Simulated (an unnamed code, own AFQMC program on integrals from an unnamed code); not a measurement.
# BH2O (doublet): AFQMC on the coupled-cluster ladder at angle O2–B1–H3 = 161.9°, cc-pVDZ

Aim: compute BH2O (doublet) with auxiliary-field quantum Monte Carlo on the same integrals as coupled cluster, and set the energies side by side.

Computed with the unnamed code, Gaussian basis, and an in-house AFQMC program on its integrals; all values are calculated. Level: cc-pVDZ, frozen cores.

Plan: PBE (unrestricted); r2SCAN (unrestricted); PBE0 (unrestricted); B3LYP (unrestricted); wB97M-V (unrestricted); B2PLYP (unrestricted); CCSD(T) on UHF; CCSDT(Q) on UHF; Phaseless AFQMC, single-determinant trial on UHF; Free-projection AFQMC, CISD trial on UHF.

1 further run of the same task is left out (it didn't finish).

### Step 1. The geometry

The geometry derives from a PBE0/def2-TZVP stationary point (not a proven minimum). One angle is set to the value named; bond lengths are kept.

4 atoms, charge 0, spin multiplicity 2.

Atoms are counted from 1 here; the program's logs count them from 0.

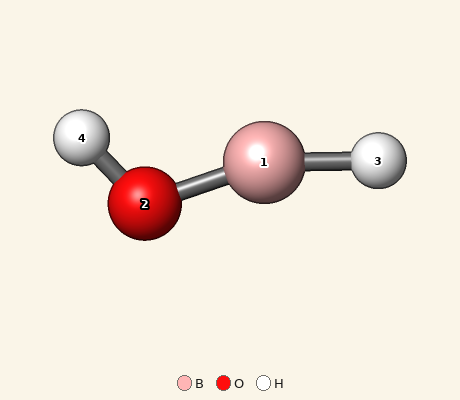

The structure; boron pink, oxygen red, hydrogen white; atoms are numbered from 1 in the order of the file.

### Step 2. PBE (unrestricted)

File in.yaml:

```yaml
crystal:
  periodic: [false, false, false]
  atoms:
    - {symbol: B, position_ang: [0.000000, 0.057895, 0.758622]}
    - {symbol: O, position_ang: [0.000000, -0.012939, -0.572547]}
    - {symbol: H, position_ang: [0.000000, 0.491032, 1.878449]}
    - {symbol: H, position_ang: [0.000000, -0.906615, -0.927067]}
basis:
  gaussian: {orbitals: cc-pVDZ}
magnetization: {spin_polarized: true, initial_magnetization: 1}
hamiltonian: {xc: {name: PBE}}
output: {orbitals: {seedname: orbitals}}
```

Command:

```bash
dft run in.yaml --threads 1 --pin off --events-out ev --progress --plain --max-ram 1382MiB
```

Log:

```text
Functional definition: PBE
  name "PBE"
  cite "Perdew, Burke & Ernzerhof, Phys. Rev. Lett. 77, 3865 (1996) doi:10.1103/PhysRevLett.77.3865"
  parent pbe
  parameter kappa = 0.804
  parameter beta = 0.06672455060314922
  exchange = pbe_x(kappa = kappa, mu = beta*pi^2/3)
  correlation = pbe_c(beta = beta)
405 factors; their error is unknown
mean field evaluation 1: about -2747.0201 eV, gradient 3.2e1 eV
mean field evaluation 2: about -2732.3558 eV, gradient 6.9e1 eV
mean field evaluation 4: about -2750.6350 eV, gradient 1.9e0 eV
mean field evaluation 8: about -2750.6299 eV, gradient 1.5e-2 eV
mean field evaluation 16: about -2749.5634 eV, gradient 3.9e0 eV
mean field -2750.62985758 eV, -101.0837828220 hartree, gradient 5.3e-5 eV, S^2 0.753283; 3 other end points of the search recorded, 0 dependent functions left out
reference -2750.62988512 eV, -101.0837838342 hartree; 8, 7 occupied and 30, 31 virtual orbitals, 405 factors
Total energy: -2750.62988512 eV, -101.0837838342 hartree
```

Wall time 1.3 s (1 thread of Arm Neoverse V1, shared host).

From the report: ⟨S²⟩ of the determinant 0.753 (pure doublet: 0.75).

### Step 3. r2SCAN (unrestricted)

in.yaml: that of step 2 with these lines changed.

```diff
@@ -10,3 +10,2 @@
 magnetization: {spin_polarized: true, initial_magnetization: 1}
-hamiltonian: {xc: {name: PBE}}
-output: {orbitals: {seedname: orbitals}}
+hamiltonian: {xc: {name: r2SCAN}}
```

Same command.

Log:

```text
Functional definition: r2SCAN
  name "r2SCAN"
  cite "Furness, Kaplan, Ning, Perdew & Sun, J. Phys. Chem. Lett. 11, 8208 (2020) doi:10.1021/acs.jpclett.0c02405"
  cite "Furness, Kaplan, Ning, Perdew & Sun, J. Phys. Chem. Lett. 11, 9248 (2020) doi:10.1021/acs.jpclett.0c03077"
  parent r2scan
  parameter k0 = 0.174
  parameter k1 = 0.065
  parameter a1 = 4.9479
  exchange = r2scan_x(k0 = k0, k1 = k1, a1 = a1)
  correlation = r2scan_c
405 factors; their error is unknown
mean field evaluation 1: about -2749.5737 eV, gradient 2.9e1 eV
mean field evaluation 2: about -2741.4692 eV, gradient 5.5e1 eV
mean field evaluation 4: about -2752.5944 eV, gradient 1.1e0 eV
mean field evaluation 8: about -2752.5790 eV, gradient 1.9e-2 eV
mean field evaluation 16: about -2752.4559 eV, gradient 1.6e0 eV
mean field -2752.57900223 eV, -101.1554125669 hartree, gradient 4.5e-5 eV, S^2 0.755504; 1 other end points of the search recorded, 0 dependent functions left out
reference -2752.57901136 eV, -101.1554129024 hartree; 8, 7 occupied and 30, 31 virtual orbitals, 405 factors
Total energy: -2752.57901136 eV, -101.1554129024 hartree
```

Run time: 1.5 s. Hardware: 1 thread of Arm Neoverse V1, shared host.

From the report: ⟨S²⟩ of the determinant 0.756 (pure doublet: 0.75).

### Step 4. PBE0 (unrestricted)

in.yaml: that of step 3 with these lines changed.

```diff
@@ -10,2 +10,3 @@
 magnetization: {spin_polarized: true, initial_magnetization: 1}
-hamiltonian: {xc: {name: r2SCAN}}
+hamiltonian: {xc: {name: PBE0}}
+output: {orbitals: {seedname: orbitals}}
```

Launched as before.

Log:

```text
Functional definition: PBE0
  name "PBE0"
  cite "Adamo & Barone, J. Chem. Phys. 110, 6158 (1999) doi:10.1063/1.478522"
  cite "Perdew, Burke & Ernzerhof, Phys. Rev. Lett. 77, 3865 (1996) doi:10.1103/PhysRevLett.77.3865"
  parent pbe
  parameter a = 0.25
  parameter kappa = 0.804
  parameter beta = 0.06672455060314922
  exchange = (1 - a)*pbe_x(kappa = kappa, mu = beta*pi^2/3) + a*exact_x
  correlation = pbe_c(beta = beta)
346 factors; integrals over basis functions are off by at most 1.4e-3 eV
mean field evaluation 1: about -2748.3230 eV, gradient 2.7e1 eV
mean field evaluation 2: about -2744.7433 eV, gradient 4.2e1 eV
mean field evaluation 4: about -2750.8382 eV, gradient 6.9e-1 eV
mean field evaluation 8: about -2750.8417 eV, gradient 1.2e-2 eV
mean field evaluation 16: about -2750.2910 eV, gradient 2.9e0 eV
mean field -2750.84172667 eV, -101.0915688677 hartree, gradient 4.0e-5 eV, S^2 0.753833; 1 other end points of the search recorded, 0 dependent functions left out
reference -2750.84174723 eV, -101.0915696234 hartree; 8, 7 occupied and 30, 31 virtual orbitals, 346 factors
Total energy: -2750.84174723 eV, -101.0915696234 hartree
```

It took 0.78 s on 1 thread of Arm Neoverse V1, shared host.

From the report: ⟨S²⟩ of the determinant 0.754 (pure doublet: 0.75).

### Step 5. B3LYP (unrestricted)

in.yaml: that of step 4 with these lines changed.

```diff
@@ -10,3 +10,2 @@
 magnetization: {spin_polarized: true, initial_magnetization: 1}
-hamiltonian: {xc: {name: PBE0}}
-output: {orbitals: {seedname: orbitals}}
+hamiltonian: {xc: {name: B3LYP}}
```

Same command.

Log:

```text
Functional definition: B3LYP
  name "B3LYP"
  cite "Stephens, Devlin, Chabalowski & Frisch, J. Phys. Chem. 98, 11623 (1994) doi:10.1021/j100096a001"
  cite "Becke, Phys. Rev. A 38, 3098 (1988) doi:10.1103/PhysRevA.38.3098"
  cite "Lee, Yang & Parr, Phys. Rev. B 37, 785 (1988) doi:10.1103/PhysRevB.37.785"
  cite "Vosko, Wilk & Nusair, Can. J. Phys. 58, 1200 (1980) doi:10.1139/p80-159"
  parameter a0 = 0.2
  parameter ax = 0.72
  parameter ac = 0.81
  exchange = (1 - a0 - ax)*slater_x + ax*b88_x + a0*exact_x
  correlation = (1 - ac)*vwn_rpa_c + ac*lyp_c
346 factors; integrals over basis functions are off by at most 1.4e-3 eV
mean field evaluation 1: about -2751.1817 eV, gradient 2.9e1 eV
mean field evaluation 2: about -2745.0856 eV, gradient 5.0e1 eV
mean field evaluation 4: about -2754.1969 eV, gradient 8.8e-1 eV
mean field evaluation 8: about -2754.2015 eV, gradient 1.2e-2 eV
mean field evaluation 16: about -2754.2015 eV, gradient 3.3e-5 eV
mean field -2754.20147961 eV, -101.2150375109 hartree, gradient 3.3e-5 eV, S^2 0.752720; 0 other end points of the search recorded, 0 dependent functions left out
reference -2754.20165265 eV, -101.2150438701 hartree; 8, 7 occupied and 30, 31 virtual orbitals, 346 factors
Total energy: -2754.20165265 eV, -101.2150438701 hartree
```

It took 0.75 s on 1 thread of Arm Neoverse V1, shared host.

From the report: ⟨S²⟩ of the determinant 0.753 (pure doublet: 0.75).

### Step 6. wB97M-V (unrestricted)

in.yaml: that of step 5 with these lines changed.

```diff
@@ -10,2 +10,3 @@
 magnetization: {spin_polarized: true, initial_magnetization: 1}
-hamiltonian: {xc: {name: B3LYP}}
+hamiltonian: {xc: {name: wB97M-V}}
+output: {orbitals: {seedname: orbitals}}
```

Same command.

Log:

```text
Functional definition: wB97M-V
  name "wB97M-V"
  cite "Mardirossian & Head-Gordon, J. Chem. Phys. 144, 214110 (2016) doi:10.1063/1.4952647"
  cite "Becke, J. Chem. Phys. 107, 8554 (1997) doi:10.1063/1.475007"
  cite "Vydrov & Van Voorhis, J. Chem. Phys. 133, 244103 (2010) doi:10.1063/1.3521275"
  # Of w^i u^j: cxij and so on, Table III.
  parameter omega = 0.3/bohr
  parameter cx = 0.15
  parameter cx01 = 1.007
  parameter cx10 = 0.259
  parameter css00 = 0.443
  parameter css04 = -1.437
  parameter css10 = -4.535
  parameter css20 = -3.390
  parameter css43 = 4.278
  parameter cos00 = 1.000
  parameter cos10 = 1.358
  parameter cos20 = 2.924
  parameter cos21 = -8.812
  parameter cos60 = -1.390
  parameter cos61 = 9.142
  parameter b = 6.0
  parameter c = 0.01
  gx(w, u) = 1 - cx + cx01*u + cx10*w
  gss(w, u) = css00 + css04*u^4 + css10*w + css20*w^2 + css43*w^4*u^3
  gos(w, u) = cos00 + cos10*w + (cos20 + cos21*u)*w^2 + (cos60 + cos61*u)*w^6
  exchange = spin_sum(e_x_unif_sr(omega)*gx(b97_w, b97_u_x)) + cx*exact_x_sr(omega) + exact_x_lr(omega)
  correlation = spin_sum(e_c_pw_mod_same_spin*gss(b97_w, b97_u_same))
      + integral(e_c_pw_mod_opposite_spin*gos(b97_w_opposite, b97_u_opposite)) + vv10(b, c)
346 factors; integrals over basis functions are off by at most 1.4e-3 eV
111 factors; integrals over basis functions are off by at most 1.0e-5 eV
mean field evaluation 1: about -2750.4154 eV, gradient 2.5e1 eV
mean field evaluation 2: about -2750.1527 eV, gradient 2.8e1 eV
mean field evaluation 4: about -2752.8452 eV, gradient 7.9e-1 eV
mean field evaluation 8: about -2752.8725 eV, gradient 4.5e-2 eV
mean field evaluation 16: about -2752.8726 eV, gradient 5.2e-5 eV
mean field -2752.87261921 eV, -101.1662027918 hartree, gradient 5.2e-5 eV, S^2 0.751715; 1 other end points of the search recorded, 0 dependent functions left out
reference -2752.87264843 eV, -101.1662038658 hartree; 8, 7 occupied and 30, 31 virtual orbitals, 346 factors
Total energy: -2752.87264843 eV, -101.1662038658 hartree
```

Wall time 3 s (1 thread of Arm Neoverse V1, shared host).

From the report: ⟨S²⟩ of the determinant 0.752 (pure doublet: 0.75).

### Step 7. B2PLYP (unrestricted)

in.yaml: that of step 6 with these lines changed.

```diff
@@ -10,3 +10,3 @@
 magnetization: {spin_polarized: true, initial_magnetization: 1}
-hamiltonian: {xc: {name: wB97M-V}}
-output: {orbitals: {seedname: orbitals}}
+hamiltonian: {xc: {name: B2PLYP}}
+correlation: {electrons: outside_noble_gas}
```

Launched as before.

Log:

```text
Functional definition: B2PLYP
  name "B2PLYP"
  cite "Grimme, J. Chem. Phys. 124, 034108 (2006) doi:10.1063/1.2148954"
  cite "Becke, Phys. Rev. A 38, 3098 (1988) doi:10.1103/PhysRevA.38.3098"
  cite "Lee, Yang & Parr, Phys. Rev. B 37, 785 (1988) doi:10.1103/PhysRevB.37.785"
  parameter a = 0.53
  parameter c = 0.27
  exchange = (1 - a)*b88_x + a*exact_x
  correlation = (1 - c)*lyp_c + c*(mp2_os + mp2_ss)
346 factors; integrals over basis functions are off by at most 1.4e-3 eV
mean field evaluation 1: about -2746.9973 eV, gradient 2.4e1 eV
mean field evaluation 2: about -2746.9975 eV, gradient 2.4e1 eV
mean field evaluation 4: about -2749.0827 eV, gradient 1.8e0 eV
mean field evaluation 8: about -2749.1188 eV, gradient 1.0e-1 eV
mean field evaluation 16: about -2749.1192 eV, gradient 4.1e-5 eV
mean field -2749.11918977 eV, -101.0282668040 hartree, gradient 9.9e-6 eV, S^2 0.754133; 2 other end points of the search recorded, 0 dependent functions left out
2 core orbitals not correlated: weight in the atoms' cores, before any rotation towards them, 1.000 or more for the frozen orbitals, at most 0.000 for the correlated occupied ones
reference -2749.11929874 eV, -101.0282708088 hartree; 6, 5 occupied and 30, 31 virtual orbitals, 346 factors
second order -8.49680194 eV of doubles, -0.00000000 eV of singles
Total energy: -2751.41343527 eV, -101.1125787710 hartree
```

It took 1 s on 1 thread of Arm Neoverse V1, shared host.

From the report: ⟨S²⟩ of the determinant 0.754 (pure doublet: 0.75).

(Continued in part 2 of 2.)
